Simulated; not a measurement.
**What a change does: single-point calculation on Ni**

System: Ni (1 atom in the cell).
Method of run 1: Kohn-Sham DFT of a periodic cell, PBE0, built-in PAW, spin-polarised.

The structure derives from a Materials Project entry. Text and figures count atoms from 1; the logs count them from 0 in places.

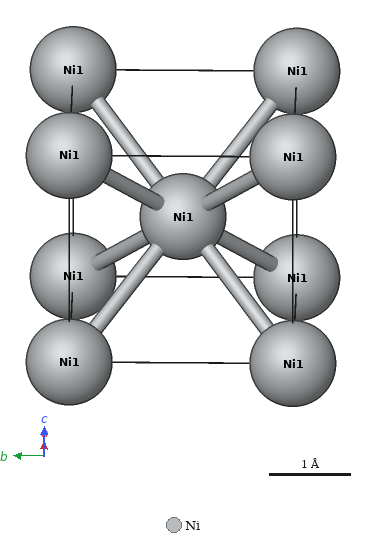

Fig. 1: The structure as given in the input (ball-and-stick view of the cell 2 times as large as that of the calculation, set on its symmetry axes, seen at an oblique angle; atoms are numbered from 1 in the order of the input). Near neighbours in the crystal (not all of them lie inside the picture): Ni has 8 Ni at 2.41 Å.

**Input, run 1**
```yaml
crystal:
  lattice:
    - [-1.3928794157, 1.3928794157, 1.3928794157]
    - [1.3928794157, -1.3928794157, 1.3928794157]
    - [1.3928794157, 1.3928794157, -1.3928794157]
  atoms:
    - { symbol: Ni, position: [0.0, 0.0, 0.0], spin: 1.0 }
hamiltonian:
  xc: pbe0
  pseudopotentials: { kind: paw }
magnetization:
  spin_polarized: true
kpoints:
  mp_grid: { grid: [6, 6, 6] }
scf:
  occupations: { method: fermi_dirac, width: 0.05 }
output:
  forces: true
  stress: true
  eigenvalues: true
```

Launched with:
```bash
dft run input.yaml --threads 2 --pin off --max-ram 5632MiB --backend cpu --events-out ev --progress --plain --runs-dir out
```

Hardware: 2 threads of Intel Xeon @ 2.50GHz (Skylake/Cascade Lake), 189 GiB of memory available, shared host.

**Output, shortened to warnings, some set-up lines, iterations and results (run 1)**
```
Warning: output.stress: scf.convergence.dr2_threshold = 1e-7 eV (the SCF's general default) is looser than the 1e-10 eV advised for a printed stress (1e-10 eV for each atom of the cell: 1). What an SCF threshold leaves in a stress goes as its square root, and in the free energy as the threshold itself, and one threshold admits the most on a small cell: of the crystals measured, under no hybrid …
Warning: output.stress: scf.exx.energy_threshold = 1e-6 eV is looser than the 1e-8 eV advised for a stress under a hybrid functional (1e-8 eV for each atom of the cell: 1). Every SCF of the exchange loop can meet its threshold on dr2 while the loop round them stops early: no threshold on dr2 bounds what that leaves in the stress. Set scf.exx.energy_threshold to 1e-8 eV or tighter. The threshold …
Basis set: ecut = 420 eV, 201 PW (Γ), exchange–correlation on 36×36×36 points (8 copies of the dense FFT grid, shifted against one another)
Symmetry: 48 space group operations
k-points: 16 of 216
Initial density: superposition of atomic densities (chi_scale 0.1, normalization cell)
[...]
SCF iter   1: F=—  HF=-5839.564669 eV  |F-HF|=—  |Δ(HF+E_count)|=         —  Δρ=3.93e-2 (↑1.42e-2 ↓3.93e-2)  dr2=7.14e-2  dr2_m=4.92e-2  M=0.722 μB ∫|m|=0.737 μB  β_m=0.30  …
SCF iter   2: F=—  HF=-5839.573777 eV  |F-HF|=—  |Δ(HF+E_count)|=   9.11e-3  Δρ=1.63e-2 (↑1.63e-2 ↓1.33e-2)  dr2=3.82e-3  dr2_m=1.88e-2  M=0.744 μB ∫|m|=0.752 μB  β_m=0.30  …
SCF iter   3: F=—  HF=-5839.578469 eV  |F-HF|=—  |Δ(HF+E_count)|=   4.69e-3  Δρ=2.47e-2 (↑1.16e-2 ↓2.47e-2)  dr2=1.29e-2  dr2_m=3.01e-2  M=0.673 μB ∫|m|=0.702 μB  β_m=0.30  …
SCF iter   4: F=—  HF=-5839.584586 eV  |F-HF|=—  |Δ(HF+E_count)|=   6.12e-3  Δρ=1.85e-2 (↑1.57e-2 ↓1.85e-2)  dr2=6.55e-4  dr2_m=2.89e-2  M=0.636 μB ∫|m|=0.674 μB  β_m=0.30  …
SCF iter   5: F=—  HF=-5839.588832 eV  |F-HF|=—  |Δ(HF+E_count)|=   4.25e-3  Δρ=2.04e-2 (↑1.57e-2 ↓2.04e-2)  dr2=1.78e-3  dr2_m=3.22e-2  M=0.588 μB ∫|m|=0.640 μB  β_m=0.30  …
[... 115 lines ...]
SCF iter   2: F=—  HF=-5837.627150 eV  |F-HF|=—  |Δ(HF+E_count)|=   4.61e-8  Δρ=1.11e-5 (↑1.35e-6 ↓1.11e-5)  dr2=2.10e-8  dr2_m=2.76e-9  M=0.731 μB ∫|m|=0.984 μB  β_m=0.59  …
SCF iter   3: F=—  HF=-5837.627150 eV  |F-HF|=—  |Δ(HF+E_count)|=   4.05e-8  Δρ=1.09e-5 (↑1.09e-5 ↓5.81e-6)  dr2=3.70e-9  dr2_m=6.61e-9  M=0.731 μB ∫|m|=0.984 μB  β_m=0.79  …
SCF iter   4: F=—  HF=-5837.627150 eV  |F-HF|=—  |Δ(HF+E_count)|=   1.69e-8  Δρ=1.88e-5 (↑7.24e-6 ↓1.88e-5)  dr2=4.70e-8  dr2_m=3.39e-9  M=0.731 μB ∫|m|=0.984 μB  β_m=0.66  …
SCF iter   5: F=-5837.627150 eV  HF=-5837.627150 eV  |F-HF|=4.27e-10  |Δ(HF+E_count)|=   3.92e-9  Δρ=6.61e-6 (↑2.57e-6 ↓6.61e-6)  dr2=1.26e-9  dr2_m=2.08e-9  M=0.731 μB …
SCF 15 converged in 5 iterations: F = -5837.627150 eV  dr2 = 1.26e-9
  Residual-converged pass: ⟨swp⟩=1.9  Hψ=516  notcnv=0  max |occ|·‖R‖ = 1.5e-6 eV (tolerance 1.5e-6 eV)  dr2=1.26e-9  dr2_m=2.08e-9  dr2_onsite=1.49e-9  max |Δocc| = 3.9e-14
hybrid outer 14: dexx = +4.326e-7 eV, tail = 2.64e-8 eV, Δε = 5.47e-3 eV (about 2.55e-3 eV left of the loop's levels), ΔF = 4.26e-30 eV/Å (tail 1.99e-30)
this state was not tested for a lower state beside it, because the functional holds exact exchange (a hybrid, or Hartree-Fock), whose exchange loop this test does not read (fock_operator); the stability check (scf.self_checks: high) cannot read this state: a pseudopotential is PAW: the check reads …
hybrid SCF converged: 14 outer / 84 inner (+26 warm-up), last move |dexx| = 4.33e-7 eV, tail = 2.64e-8 eV
Magnetization: 0.7315 μB (9.3657 up, 8.6343 down)
Absolute magnetization: 0.9847 μB (∫|ρ↑−ρ↓|, with the PAW one-centre terms)
Spin contamination: 0.0543 ħ² per cell (⟨S²⟩ above its minimum at these occupations)
Per-site moments (μB) at R_I (Å): [(0.8343488275752544, 0.9951718906838161)]
Free energy (F): -5837.627150 eV
Frozen-core exchange: fock
Harris-Foulkes:  -5837.627150 eV  (|F-HF|=4.27e-10)
Internal energy: -5837.626235 eV  (E = F + TS)
E sigma→0 (E₀):  -5837.626693 eV
Entropy (-TS):   -0.000915 eV (-0.915 meV/atom)
Fermi energy:    18.060027 eV
--- Per-component energies (eV) ---
  E_band       = -341.816521
  E_kinetic    = 284.733077
  E_local      = -3444.005723  (includes V_loc(G=0)·N_el)
  E_nonlocal   = 643.909900
  E_hartree    = 1444.964286
  E_xc         = -65.365052
  E_vxc        = -84.156764  (∫ρ·V_xc dr)
  E_exx        = -103.167576  (= α·E_x^exact, valence–valence)
  E_paw        = -1551.045038  (= ΣΔE_a)
  E_vpaw       = -425.893361  (= ΣTr[D̂ρ^β])
  E_aug_tail   = 0.000418  (compensation charges beyond the density's cutoff)
  E_ewald      = -3047.426319
  E_core_change = -0.224207  (= ΣΔE_core)
  E_smearing   = -0.000915  (= −TS)
  E_closure    = 0.000000  (closes the sum)
  Σ components = -5837.627150   (vs F -5837.627150, Δ=-9.09e-13)
--- Forces (eV/Å), atoms counted from 1 ---
  atom   1  Ni    -0.00000000     0.00000000    -0.00000000
  max |Σ_I F_I| component: 4.34e-30 eV/Å
--- Stress (GPa, compression-positive) ---
        0.114219       0.000000       0.000000
       -0.000000       0.114219       0.000000
       -0.000000       0.000000       0.114219
  P = ⅓ Tr σ = 0.1142 GPa (1.142 kbar)
```

The input of run 2 differs as follows (lines with − go, lines with + come):
```diff
-    - [-1.3928794157, 1.3928794157, 1.3928794157]
-    - [1.3928794157, -1.3928794157, 1.3928794157]
-    - [1.3928794157, 1.3928794157, -1.3928794157]
+    - [-1.4108540358, 1.4108540358, 1.4108540358]
+    - [1.4108540358, -1.4108540358, 1.4108540358]
+    - [1.4108540358, 1.4108540358, -1.4108540358]
```

Predict how the results change.

With the same functional and potentials, run 2 lies 9.0 meV per atom higher. The pressure goes from 0.11 to −6.69 GPa. The volume per atom goes from 10.81 to 11.23 Å³. The cell is scaled evenly with the atoms at fixed fractional positions, so −ΔP/Δ ln V estimates the bulk modulus midway between the two volumes: about 180 GPa. The SCF takes 111 iterations against 110. The plane waves at Γ go from 201 to 225.

**Output, shortened to warnings, some set-up lines, iterations and results (run 2)**
```
Warning: output.stress: scf.convergence.dr2_threshold = 1e-7 eV (the SCF's general default) is looser than the 1e-10 eV advised for a printed stress (1e-10 eV for each atom of the cell: 1). What an SCF threshold leaves in a stress goes as its square root, and in the free energy as the threshold itself, and one threshold admits the most on a small cell: of the crystals measured, under no hybrid …
Warning: output.stress: scf.exx.energy_threshold = 1e-6 eV is looser than the 1e-8 eV advised for a stress under a hybrid functional (1e-8 eV for each atom of the cell: 1). Every SCF of the exchange loop can meet its threshold on dr2 while the loop round them stops early: no threshold on dr2 bounds what that leaves in the stress. Set scf.exx.energy_threshold to 1e-8 eV or tighter. The threshold …
Basis set: ecut = 420 eV, 225 PW (Γ), exchange–correlation on 36×36×36 points (8 copies of the dense FFT grid, shifted against one another)
Symmetry: 48 space group operations
k-points: 16 of 216
Initial density: superposition of atomic densities (chi_scale 0.1, normalization cell)
[...]
SCF iter   1: F=—  HF=-5839.574332 eV  |F-HF|=—  |Δ(HF+E_count)|=         —  Δρ=4.35e-2 (↑1.51e-2 ↓4.35e-2)  dr2=1.27e-1  dr2_m=4.90e-2  M=0.715 μB ∫|m|=0.740 μB  β_m=0.30  …
SCF iter   2: F=—  HF=-5839.580223 eV  |F-HF|=—  |Δ(HF+E_count)|=   5.89e-3  Δρ=1.62e-2 (↑1.62e-2 ↓9.49e-3)  dr2=1.18e-2  dr2_m=1.21e-2  M=0.763 μB ∫|m|=0.773 μB  β_m=0.30  …
SCF iter   3: F=—  HF=-5839.582139 eV  |F-HF|=—  |Δ(HF+E_count)|=   1.92e-3  Δρ=2.15e-2 (↑8.87e-3 ↓2.15e-2)  dr2=1.49e-2  dr2_m=2.03e-2  M=0.696 μB ∫|m|=0.731 μB  β_m=0.30  …
SCF iter   4: F=—  HF=-5839.587252 eV  |F-HF|=—  |Δ(HF+E_count)|=   5.11e-3  Δρ=1.29e-2 (↑1.16e-2 ↓1.29e-2)  dr2=1.49e-4  dr2_m=1.55e-2  M=0.676 μB ∫|m|=0.718 μB  β_m=0.30  …
SCF iter   5: F=—  HF=-5839.590299 eV  |F-HF|=—  |Δ(HF+E_count)|=   3.05e-3  Δρ=1.43e-2 (↑1.11e-2 ↓1.43e-2)  dr2=9.03e-4  dr2_m=1.65e-2  M=0.643 μB ∫|m|=0.695 μB  β_m=0.30  …
[... 114 lines ...]
SCF 12 converged in 11 iterations: F = -5837.618166 eV  dr2 = 5.38e-10
SCF iter   1: F=—  HF=-5837.618166 eV  |F-HF|=—  |Δ(HF+E_count)|=         —  Δρ=8.22e-6 (↑3.63e-6 ↓8.22e-6)  dr2=1.27e-8  dr2_m=7.11e-10  M=0.731 μB ∫|m|=0.999 μB  β_m=0.30  …
SCF iter   2: F=—  HF=-5837.618166 eV  |F-HF|=—  |Δ(HF+E_count)|=   1.15e-8  Δρ=5.80e-6 (↑1.31e-6 ↓5.80e-6)  dr2=2.62e-9  dr2_m=1.20e-9  M=0.731 μB ∫|m|=0.999 μB  β_m=0.42  …
SCF iter   3: F=-5837.618166 eV  HF=-5837.618166 eV  |F-HF|=2.42e-10  |Δ(HF+E_count)|=   3.87e-9  Δρ=4.49e-6 (↑4.49e-6 ↓2.56e-6)  dr2=3.14e-10  dr2_m=1.20e-9  M=0.731 μB …
SCF 13 converged in 3 iterations: F = -5837.618166 eV  dr2 = 3.14e-10
  Residual-converged pass: ⟨swp⟩=2.4  Hψ=744  notcnv=0  max |occ|·‖R‖ = 1.3e-6 eV (tolerance 1.3e-6 eV)  dr2=3.12e-10  dr2_m=1.20e-9  dr2_onsite=1.02e-9  max |Δocc| = 3.4e-14
hybrid outer 12: dexx = +2.556e-8 eV, tail = 1.58e-8 eV, Δε = 1.86e-3 eV (about 1.92e-3 eV left of the loop's levels), ΔF = 1.10e-29 eV/Å (tail 7.38e-30)
this state was not tested for a lower state beside it, because the functional holds exact exchange (a hybrid, or Hartree-Fock), whose exchange loop this test does not read (fock_operator); the stability check (scf.self_checks: high) cannot read this state: a pseudopotential is PAW: the check reads …
hybrid SCF converged: 12 outer / 79 inner (+32 warm-up), last move |dexx| = 2.56e-8 eV, tail = 1.58e-8 eV
Magnetization: 0.7315 μB (9.3657 up, 8.6343 down)
Absolute magnetization: 0.9996 μB (∫|ρ↑−ρ↓|, with the PAW one-centre terms)
Spin contamination: 0.0576 ħ² per cell (⟨S²⟩ above its minimum at these occupations)
Per-site moments (μB) at R_I (Å): [(0.8389279954032876, 1.0080142347285448)]
Free energy (F): -5837.618166 eV
Frozen-core exchange: fock
Harris-Foulkes:  -5837.618166 eV  (|F-HF|=2.42e-10)
Internal energy: -5837.617143 eV  (E = F + TS)
E sigma→0 (E₀):  -5837.617655 eV
Entropy (-TS):   -0.001023 eV (-1.023 meV/atom)
Fermi energy:    17.242035 eV
--- Per-component energies (eV) ---
  E_band       = -355.589903
  E_kinetic    = 284.056445
  E_local      = -3507.791897  (includes V_loc(G=0)·N_el)
  E_nonlocal   = 644.345329
  E_hartree    = 1470.202951
  E_xc         = -65.064269
  E_vxc        = -83.753906  (∫ρ·V_xc dr)
  E_exx        = -103.098746  (= α·E_x^exact, valence–valence)
  E_paw        = -1551.441919  (= ΣΔE_a)
  E_vpaw       = -426.653862  (= ΣTr[D̂ρ^β])
  E_aug_tail   = 0.000544  (compensation charges beyond the density's cutoff)
  E_ewald      = -3008.601374
  E_core_change = -0.224207  (= ΣΔE_core)
  E_smearing   = -0.001023  (= −TS)
  E_closure    = -0.000000  (closes the sum)
  Σ components = -5837.618166   (vs F -5837.618166, Δ=0.00e0)
--- Forces (eV/Å), atoms counted from 1 ---
  atom   1  Ni     0.00000000    -0.00000000    -0.00000000
  max |Σ_I F_I| component: 1.10e-29 eV/Å
--- Stress (GPa, compression-positive) ---
       -6.688437      -0.000000       0.000000
        0.000000      -6.688437      -0.000000
        0.000000       0.000000      -6.688437
  P = ⅓ Tr σ = -6.6884 GPa (-66.884 kbar)
```

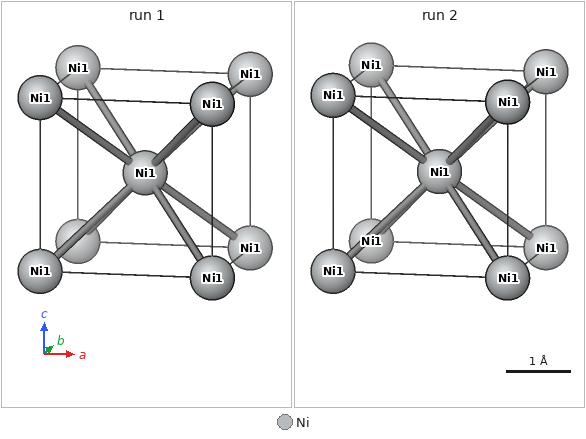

Fig. 2: The two input geometries at one scale (ball-and-stick view of the cell 2 times as large as that of the calculation, set on its symmetry axes, seen slightly off an axis). The atoms keep their places relative to the cell (all moves are under 0.005 Å). The drawn cell changes as follows: a = b = c 2.786 → 2.822 Å (+1.3 %); the volume changes by +3.9 %. Among the contacts that change: Ni1–Ni1 2.413 → 2.444 Å.

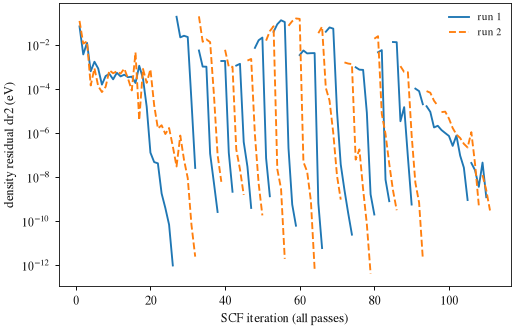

Fig. 3: Convergence of the two runs: density residual dr2 against the SCF iteration. A break in a curve parts two SCF passes. Run 1 takes 110 iterations in all, and run 2 takes 111.

**The two runs side by side**

```csv
quantity,run 1,run 2
outcome,converged,converged
free energy per atom (eV),−5837.6272,−5837.6182
"energy per atom, smearing taken to zero (eV)",−5837.6267,−5837.6177
gap on the mesh (eV),0.00,0.00
net moment of the cell (μB),0.73,0.73
absolute moment of the cell (μB),0.98,1.00
pressure (GPa),0.11,−6.69
volume per atom (Å³),10.81,11.23
largest force (eV/Å),0.000,0.000
SCF iterations,110,111
irreducible k-points,16,16
plane waves at Γ,201,225
wall time (shared host),54 s,48 s
```

For both runs: Warnings: the state was not tested for a lower one; the exchange loop's threshold is looser than advised for the stress; the SCF threshold is looser than advised for the printed stress. Points of doubt noted for this run: state may lie high. The k-point mesh is coarse for a cell of this size, so the results may not be converged.
